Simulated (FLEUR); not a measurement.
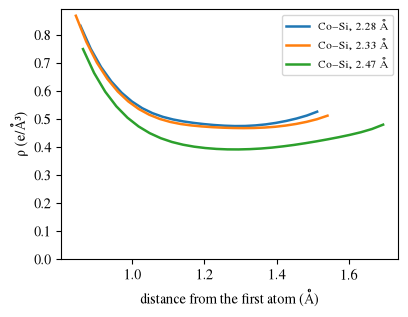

Figure. CoSi. Total electron density along straight lines between neighbouring atoms. The curves leave out the atomic cores.

Space group P2₁3; spin-polarised.

Computed with FLEUR, Kohn-Sham DFT of a periodic cell, PBE, all-electron.

What can be read from the curves?

Answer. Co–Si (2.28 Å): ρ is about 0.49 e/Å³ halfway.
Co–Si (2.33 Å): ρ is about 0.48 e/Å³ halfway.
Co–Si (2.47 Å): the density is about 0.39 e/Å³ at the midpoint.

The PBE band structure behind this (8 atoms in its input) needed 11 min of wall time on one thread of Arm Neoverse V2. Command: `inpgen -f crystal.txt -profile fast; fleur_MPI; fleur_MPI (bands)`. The host was shared with other jobs.
